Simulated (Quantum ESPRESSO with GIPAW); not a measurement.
# SrZrO3: NMR parameters from first principles

Wanted: NMR shieldings for each site of SrZrO3.

Calculated with Quantum ESPRESSO with GIPAW 8.0dev (patched build); DFT, PBEsol, plane-wave PAW (pslibrary 1.0.0 recipes), scalar-relativistic, GIPAW; a patched development version of the program.

### Step 1. The starting structure

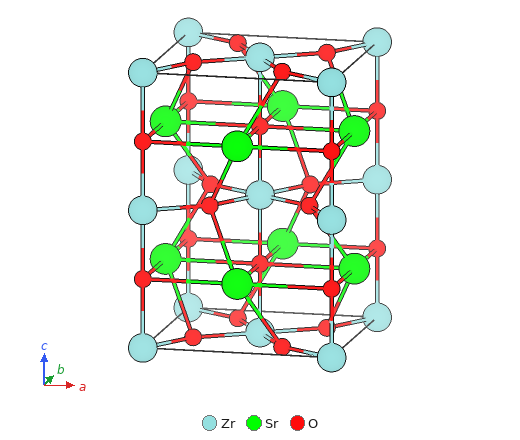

The starting structure, seen slightly off an axis (zirconium light teal, strontium green, oxygen red). This picture shows the conventional cell, with its axes. Some periodic images of atoms are drawn too.

The cell is a computed entry of the Materials Project; it need not be the form that is stable at ambient conditions.

### Step 2. Self-consistent run

First the ground state. The response equations take the occupied wavefunctions as exact, so conv_thr is set much tighter than for an energy. No empty states are asked for: the response is solved without them. The mesh has a spacing of 0.31 Å⁻¹ at most. The PAW files were made with ld1.x from the pslibrary 1.0.0 recipes, with GIPAW reconstruction switched on.

File scf.in:

```
&control
  calculation = 'scf'
  prefix = 'x'
  outdir = './tmp/'
  pseudo_dir = './'
/
&system
  ibrav = 0
  nat = 10
  ntyp = 3
  ecutwfc = 55
  ecutrho = 330
  nbnd = 40
/
&electrons
  conv_thr = 1.0d-10
  mixing_beta = 0.7
  electron_maxstep = 100
/
ATOMIC_SPECIES
  Zr 91.224 Zr.pbesol-spn-kjpaw_psl.1.0.0-gipaw.UPF
  Sr 87.620 Sr.pbesol-spn-kjpaw_psl.1.0.0-gipaw.UPF
  O 15.999 O.pbesol-n-kjpaw_psl.1.0.0-gipaw.UPF
CELL_PARAMETERS angstrom
  -2.88483658 2.88483658 4.18428812
  2.88483658 -2.88483658 4.18428812
  2.88483658 2.88483658 -4.18428812
ATOMIC_POSITIONS crystal
  Zr 0.50000000 0.50000000 0.00000000
  Zr 0.00000000 0.00000000 0.00000000
  Sr 0.25000000 0.75000000 0.50000000
  Sr 0.75000000 0.25000000 0.50000000
  O 0.75000000 0.75000000 0.00000000
  O 0.25000000 0.25000000 0.00000000
  O 0.80823195 0.30823195 0.11646390
  O 0.30823195 0.19176805 0.50000000
  O 0.69176805 0.80823195 0.50000000
  O 0.19176805 0.69176805 0.88353610
K_POINTS automatic
  5 5 5 0 0 0
```

Run with:

```bash
$ mpirun -np 4 pw.x -nk 4 -in scf.in > scf.out
```

The log of the run:

```text
using ibrav=0 with symmetry is DISCOURAGED, use correct ibrav instead

     bravais-lattice index     =            0
     lattice parameter (alat)  =      11.0436  a.u.
     unit-cell volume          =     939.9843 (a.u.)^3
     number of atoms/cell      =           10
     number of atomic types    =            3
     number of electrons       =        80.00
     number of Kohn-Sham states=           40
     kinetic-energy cutoff     =      55.0000  Ry
     charge density cutoff     =     330.0000  Ry
     scf convergence threshold =      1.0E-10
     mixing beta               =       0.7000
     number of iterations used =            8  plain     mixing
     Exchange-correlation= SLA-PW-PSX-PSC
                           (   1   4  10   8   0   0   0)
[...]
Zr               12.00    91.22400     Zr( 1.00)
     Sr               10.00    87.62000     Sr( 1.00)
     O                 6.00    15.99900     O ( 1.00)

     16 Sym. Ops., with inversion, found ( 8 have fractional translation)
[...]
number of k points=    18
[...]
Dense  grid:    95169 G-vectors     FFT dimensions: (  64,  64,  64)

     Smooth grid:    51741 G-vectors     FFT dimensions: (  54,  54,  54)

     Check: negative core charge=   -0.000004

     Initial potential from superposition of free atoms

     starting charge      79.9819, renormalised to      80.0000
     Starting wfcs are   66 randomized atomic wfcs

     Self-consistent Calculation

     iteration #  1     ecut=    55.00 Ry     beta= 0.70
     Davidson diagonalization with overlap
     ethr =  1.00E-02,  avg # of iterations =  1.0

     total energy              =   -1365.32441487 Ry
     estimated scf accuracy    <       3.49371008 Ry

     iteration #  2     ecut=    55.00 Ry     beta= 0.70
     Davidson diagonalization with overlap
     ethr =  4.37E-03,  avg # of iterations =  6.9

     total energy              =   -1366.72108697 Ry
     estimated scf accuracy    <       5.69090039 Ry

     iteration #  3     ecut=    55.00 Ry     beta= 0.70
     Davidson diagonalization with overlap
     ethr =  4.37E-03,  avg # of iterations =  2.0

     total energy              =   -1366.41192057 Ry
     estimated scf accuracy    <       1.22099053 Ry

[...]
total energy              =   -1367.49057968 Ry
[...]
iteration # 51     ecut=    55.00 Ry     beta= 0.70
     Davidson diagonalization with overlap
     ethr =  4.79E-13,  avg # of iterations =  5.7

     total energy              =   -1367.49057968 Ry
     estimated scf accuracy    <          7.2E-10 Ry

     iteration # 52     ecut=    55.00 Ry     beta= 0.70
     Davidson diagonalization with overlap
     ethr =  4.79E-13,  avg # of iterations =  6.2

     End of self-consistent calculation
     [one-electron energies left out]

!    total energy              =   -1367.49057968 Ry
     total all-electron energy =    -27999.385049 Ry
     estimated scf accuracy    <          2.2E-11 Ry

     The total energy is the sum of the following terms:
     one-electron contribution =    -101.55362458 Ry
     hartree contribution      =     100.29837435 Ry
     xc contribution           =    -116.89313590 Ry
     ewald contribution        =    -406.43955327 Ry
     one-center paw contrib.   =    -842.90264029 Ry

     convergence has been achieved in  52 iterations
[...]
JOB DONE.
```

Wall time 3.4 min (4 MPI ranks of Arm Neoverse V2, shared host); peak memory 0.9 GiB.

It converged in 52 cycles to an estimated accuracy of 2e-11 Ry, on 18 irreducible k-points.

### Step 3. Shieldings

The job finds the current that a weak uniform field induces (applied as a long wave, q_gipaw) and the field that this current makes at each nucleus. On atoms with p or d valence electrons much of the paramagnetic part arises close to the nucleus, where the PAW partial waves rebuild the true states. pawproj makes the reconstruction use the PAW data sets' own projectors.

File nmr.in:

```
&inputgipaw
  job = 'nmr'
  prefix = 'x'
  tmp_dir = './tmp/'
  restart_mode = 'from_scratch'
  verbosity = 'low'
  q_gipaw = 0.01
  spline_ps = .true.
  conv_threshold = 1.0d-11
  use_nmr_macroscopic_shape = .false.
  pawproj(1) = .true.
  pawproj(2) = .true.
  pawproj(3) = .true.
/
```

Run with:

```bash
$ mpirun -np 4 gipaw.x -in nmr.in > nmr.out
```

The log of the run:

```text
[banner, memory and clock lines left out]
[a note of our patched build left out]

     Parallelizing q-star over 1 images

     IMPORTANT: XC functional enforced from input :
     Exchange-correlation= PBESOL
                           (   1   4  10   8   0   0   0)
     Any further DFT definition will be discarded
     Please, verify this is what you really want

     Check: negative core charge=   -0.000004
[...]
projs nearly linearly dependent: l=0  n1,n2= 1, 2  s=  0.99376748
[...]
projs nearly linearly dependent: l=0  n1,n2= 1, 2  s=  0.99265140
[...]
alpha_pv=     93.3761 eV

     spline_ps is .false., expect some extrapolation errors

     q-space interpolation up to    66.00 Rydberg

     GIPAW job: nmr
     NMR macroscopic correction: no
[...]
Computing the magnetic susceptibility     isolve=0    ethr=  0.1000E-10
     Starting from scratch
     k-point #    1 of    18      pool #  1    cpu time:       1.4
[...]
End of magnetic susceptibility calculation

     f-sum rule (1st term):
           -83.7849          0.0000          0.0000
             0.0000        -83.7849          0.0000
            -0.0000         -0.0000        -83.7806

     f-sum rule (2nd term):
            -1.1616         -0.0000         -0.0000
             0.0000         -1.1616          0.0000
            -0.0000          0.0000         -1.1656

     f-sum rule (should be   -84.9412):
           -84.9466          0.0000          0.0000
             0.0000        -84.9466          0.0000
            -0.0000         -0.0000        -84.9462

[... susceptibilities left out ...]
     Contributions to the NMR chemical shifts: -------------------------------

     Macroscopic shape contribution in ppm:                    0.00
             0.0000          0.0000          0.0000
             0.0000          0.0000          0.0000
             0.0000          0.0000          0.0000

     Core contribution in ppm:

     Atom  1  Zr  pos: (  0.000000  0.000000  0.715992)  core sigma:        3666.73
     Atom  2  Zr  pos: (  0.000000  0.000000  0.000000)  core sigma:        3666.73
     Atom  3  Sr  pos: (  0.493637 -0.000000  0.357996)  core sigma:        3439.71
     Atom  4  Sr  pos: (  0.000000  0.493637  0.357996)  core sigma:        3439.71
     Atom  5  O   pos: (  0.000000 -0.000000  1.073988)  core sigma:         270.50
     Atom  6  O   pos: (  0.000000  0.000000  0.357996)  core sigma:         270.50
     Atom  7  O   pos: ( -0.189328  0.304309  0.715992)  core sigma:         270.50
     Atom  8  O   pos: (  0.189328  0.304309  0.000000)  core sigma:         270.50
     Atom  9  O   pos: (  0.304309  0.189328  0.715992)  core sigma:         270.50
     Atom 10  O   pos: (  0.682965  0.189328 -0.000000)  core sigma:         270.50

     Bare contribution in ppm:

     Atom  1  Zr  pos: (  0.000000  0.000000  0.715992)  bare sigma:         -42.37
[...]
Atom  2  Zr  pos: (  0.000000  0.000000  0.000000)  bare sigma:         -42.37
[...]
Atom  3  Sr  pos: (  0.493637 -0.000000  0.357996)  bare sigma:         103.96
[...]
Atom  4  Sr  pos: (  0.000000  0.493637  0.357996)  bare sigma:         103.96
[...]
Atom  5  O   pos: (  0.000000 -0.000000  1.073988)  bare sigma:         -43.27
[...]
Atom  6  O   pos: (  0.000000  0.000000  0.357996)  bare sigma:         -43.27
[...]
Atom  7  O   pos: ( -0.189328  0.304309  0.715992)  bare sigma:         -48.56
[...]
Atom  8  O   pos: (  0.189328  0.304309  0.000000)  bare sigma:         -48.56
[...]
Atom  9  O   pos: (  0.304309  0.189328  0.715992)  bare sigma:         -48.56
[...]
Atom 10  O   pos: (  0.682965  0.189328 -0.000000)  bare sigma:         -48.56
[...]
Diamagnetic contribution in ppm:

     Atom  1  Zr  pos: (  0.000000  0.000000  0.715992)  dia sigma:         -27.46
[...]
Atom  2  Zr  pos: (  0.000000  0.000000  0.000000)  dia sigma:         -27.46
[...]
Atom  3  Sr  pos: (  0.493637 -0.000000  0.357996)  dia sigma:         -26.15
[...]
Atom  4  Sr  pos: (  0.000000  0.493637  0.357996)  dia sigma:         -26.15
[...]
Atom  5  O   pos: (  0.000000 -0.000000  1.073988)  dia sigma:          17.41
[...]
Atom  6  O   pos: (  0.000000  0.000000  0.357996)  dia sigma:          17.41
[...]
Atom  7  O   pos: ( -0.189328  0.304309  0.715992)  dia sigma:          17.46
[...]
Atom  8  O   pos: (  0.189328  0.304309  0.000000)  dia sigma:          17.46
[...]
Atom  9  O   pos: (  0.304309  0.189328  0.715992)  dia sigma:          17.46
[...]
Atom 10  O   pos: (  0.682965  0.189328 -0.000000)  dia sigma:          17.46
[...]
Paramagnetic contribution in ppm:

     Atom  1  Zr  pos: (  0.000000  0.000000  0.715992)  para sigma:       -3116.21
[...]
Atom  2  Zr  pos: (  0.000000  0.000000  0.000000)  para sigma:       -3116.21
[...]
Atom  3  Sr  pos: (  0.493637 -0.000000  0.357996)  para sigma:       -1428.83
[...]
Atom  4  Sr  pos: (  0.000000  0.493637  0.357996)  para sigma:       -1428.83
[...]
Atom  5  O   pos: (  0.000000 -0.000000  1.073988)  para sigma:        -162.69
[...]
Atom  6  O   pos: (  0.000000  0.000000  0.357996)  para sigma:        -162.69
[...]
Atom  7  O   pos: ( -0.189328  0.304309  0.715992)  para sigma:        -176.17
[...]
Atom  8  O   pos: (  0.189328  0.304309  0.000000)  para sigma:        -176.17
[...]
Atom  9  O   pos: (  0.304309  0.189328  0.715992)  para sigma:        -176.17
[...]
Atom 10  O   pos: (  0.682965  0.189328 -0.000000)  para sigma:        -176.17
[...]
Paramagnetic US occ-occ contribution in ppm:

     Atom  1  Zr  pos: (  0.000000  0.000000  0.715992)  para_oo sigma:         -14.00
[...]
Atom  2  Zr  pos: (  0.000000  0.000000  0.000000)  para_oo sigma:         -14.00
[...]
Atom  3  Sr  pos: (  0.493637 -0.000000  0.357996)  para_oo sigma:          -2.66
[...]
Atom  4  Sr  pos: (  0.000000  0.493637  0.357996)  para_oo sigma:          -2.66
[...]
Atom  5  O   pos: (  0.000000 -0.000000  1.073988)  para_oo sigma:           0.85
[...]
Atom  6  O   pos: (  0.000000  0.000000  0.357996)  para_oo sigma:           0.85
[...]
Atom  7  O   pos: ( -0.189328  0.304309  0.715992)  para_oo sigma:           0.88
[...]
Atom  8  O   pos: (  0.189328  0.304309  0.000000)  para_oo sigma:           0.88
[...]
Atom  9  O   pos: (  0.304309  0.189328  0.715992)  para_oo sigma:           0.88
[...]
Atom 10  O   pos: (  0.682965  0.189328 -0.000000)  para_oo sigma:           0.88
[...]
Paramagnetic US L_R Q_R contribution in ppm:

     Atom  1  Zr  pos: (  0.000000  0.000000  0.715992)  para_lq sigma:        1009.54
[...]
Atom  2  Zr  pos: (  0.000000  0.000000  0.000000)  para_lq sigma:        1009.54
[...]
Atom  3  Sr  pos: (  0.493637 -0.000000  0.357996)  para_lq sigma:         803.08
[...]
Atom  4  Sr  pos: (  0.000000  0.493637  0.357996)  para_lq sigma:         803.08
[...]
Atom  5  O   pos: (  0.000000 -0.000000  1.073988)  para_lq sigma:        -213.48
[...]
Atom  6  O   pos: (  0.000000  0.000000  0.357996)  para_lq sigma:        -213.48
[...]
Atom  7  O   pos: ( -0.189328  0.304309  0.715992)  para_lq sigma:        -212.79
[...]
Atom  8  O   pos: (  0.189328  0.304309  0.000000)  para_lq sigma:        -212.79
[...]
Atom  9  O   pos: (  0.304309  0.189328  0.715992)  para_lq sigma:        -212.79
[...]
Atom 10  O   pos: (  0.682965  0.189328 -0.000000)  para_lq sigma:        -212.79
[...]
Total NMR chemical shifts in ppm: ---------------------------------------
     (adopting the Simpson convention for anisotropy and asymmetry)-----------

     Atom  1  Zr  pos: (  0.000000  0.000000  0.715992)  Total sigma:        1476.24
          1480.2432         -5.7024          0.0000
             5.7024       1480.2432          0.0000
             0.0000          0.0000       1468.2305

     Zr      1    anisotropy:    -12.01    eta:    0.0000
[...]
Atom  2  Zr  pos: (  0.000000  0.000000  0.000000)  Total sigma:        1476.24
[... its tensor is left out ...]
     Atom  3  Sr  pos: (  0.493637 -0.000000  0.357996)  Total sigma:        2889.11
          2876.7422         -0.0000         -0.0000
            -0.0000       2876.7422         -0.0000
            -0.0000         -0.0000       2913.8418

     Sr      3    anisotropy:     37.10    eta:    0.0000
[...]
Atom  4  Sr  pos: (  0.000000  0.493637  0.357996)  Total sigma:        2889.11
[... its tensor is left out ...]
     Atom  5  O   pos: (  0.000000 -0.000000  1.073988)  Total sigma:        -130.68
          -227.1185         -0.0000         -0.0000
            -0.0000       -227.1185         -0.0000
            -0.0000         -0.0000         62.2081

     O       5    anisotropy:    289.33    eta:    0.0000
[...]
Atom  6  O   pos: (  0.000000  0.000000  0.357996)  Total sigma:        -130.68
[... its tensor is left out ...]
     Atom  7  O   pos: ( -0.189328  0.304309  0.715992)  Total sigma:        -148.68
          -103.7537       -155.4590          0.0000
          -155.4590       -103.7537         -0.0000
             0.0000          0.0000       -238.5215

     O       7    anisotropy:    300.57    eta:    0.1033
[...]
Atom  8  O   pos: (  0.189328  0.304309  0.000000)  Total sigma:        -148.68
[... its tensor is left out ...]
     Atom  9  O   pos: (  0.304309  0.189328  0.715992)  Total sigma:        -148.68
[... its tensor is left out ...]
     Atom 10  O   pos: (  0.682965  0.189328 -0.000000)  Total sigma:        -148.68
[... its tensor is left out ...]
```

Run time: 21 min. Hardware: 4 MPI ranks; peak memory 0.49 GiB; 82 min of CPU time.

The f-sum rule is met to 0.0054 of 84.9 (0.006 %). Converged shieldings require that this miss be small, but a small miss does not prove them.

From the symmetric part of each tensor, with principal values σ11 ≤ σ22 ≤ σ33: σ_iso is their mean, the span is σ33 − σ11 and the skew 3(σ_iso − σ22)/span. (gipaw.x prints an anisotropy in another convention.)

```csv
site,atom no.,atoms in cell,σ_iso (ppm),span (ppm),skew
Zr,1,2,1476,12,-1.00
Sr,3,2,2889,37,1.00
O(1),5,2,-130.7,289.3,1.00
O(2),7,4,-148.7,310.9,0.87
```

The macroscopic shape term is switched off. For a spherical sample the valence susceptibility of this run would add about 6 ppm to every site, a rough estimate, since the susceptibility converges slowly and lacks part of the PAW terms. Differences within the crystal don't depend on it, but shieldings of different compounds can't be compared to better than a few ppm without it.

An axis of order three or more runs through Zr, Sr and O(1), so two principal values coincide and the skew is ±1. In this run the largest span is that of O(2) (site symmetry m2m), with principal values -259.2, -238.5 and 51.7 ppm.

17O, 91Zr and 87Sr also have a quadrupolar coupling here. It is not given: on PAW files the efg job of this gipaw.x leaves out the augmentation charge of neighbouring atoms and can miss by tens of per cent.

### Step 4. From shieldings to shifts

Covalently bonded atoms count as neighbours within 1.18 times the sum of their radii. Otherwise a cation's neighbours lie within 1.2 times its shortest bond (1.3 for large cations, each anion's radius taken off where they differ), and an anion's are the cations that count it.

```csv
site,atom no.,atoms in cell,surroundings,bonds (Å),σ_iso (ppm)
Zr,1,2,ZrO6,2.094,1476
Sr,3,2,SrO12,2.61 to 3.27,2889
O(1),5,2,bound to Zr2Sr4,2.09 to 2.88,-130.7
O(2),7,4,bound to Zr2Sr4,2.09 to 3.27,-148.7
```

The 2 O sites spread over 18.0 ppm in shielding, from O(2) (least shielded) to O(1).

### Step 5. Cost against result

Each row names what was changed: another cutoff tests the basis.

Changes of σ_iso (ppm) against the run above (PBEsol, cutoffs 55 and 330 Ry, mesh 5×5×5, 1.6 h). Times are CPU times of pw.x and gipaw.x together, on 4 MPI ranks of Arm Neoverse V2, shared host; on a shared host they are rough.

```csv
run,CPU time,f-sum miss,Zr,Sr,O(1),O(2)
cutoffs 45 and 330 Ry,52 min,0.0095,-3.3,-0.3,-0.4,-0.4
```

### Step 6. Summary of results

| Item | Value |
| --- | --- |
| 17O shielding without shape term | -148.7, -130.7 ppm |
| 91Zr shielding without shape term | 1476 ppm |
| 87Sr shielding without shape term | 2889 ppm |

In words: 17O has 2 sites, in the ratio 2:1: O(2) (bound to Zr2Sr4) at a shielding of -148.7 and O(1) (bound to Zr2Sr4) at a shielding of -130.7 ppm, shape term left out. A shift needs a reference, δ = σ_ref − σ, fixed on measured compounds; for 17O of this kind at this level too few were at hand, or they scattered too widely about a line, so none is given. A finer mesh and a higher cutoff were not carried through on these files. The cheaper run with cutoffs 45 and 330 Ry takes about 55 % of the time and is off by 0.43 ppm on O(1), and by 3.4 ppm at most. The scalar-relativistic files are used with non-relativistic response operators, which weighs most on the heavy atoms' own shieldings. This build of gipaw.x prints that it is not audited and that its numbers are no references by themselves. It also reports spline_ps as false although the input sets it; why was not traced.

[Banner, clock, file and message-heading lines were taken out of the pw.x and gipaw.x logs.]

[Logs are printed without paths, hosts, clocks, repeated set-up lines and the standing remarks that a program may print on its own settings, such as how far it seeks lower states.]

[Hosts, paths, dates, database ids (printed as entryN), source tags and the programs' standing remarks are cut or masked in the printed files.]

[Where no reference line passes its bar on scatter, no shift is given, so a measured shift of this compound may stand uncompared.]
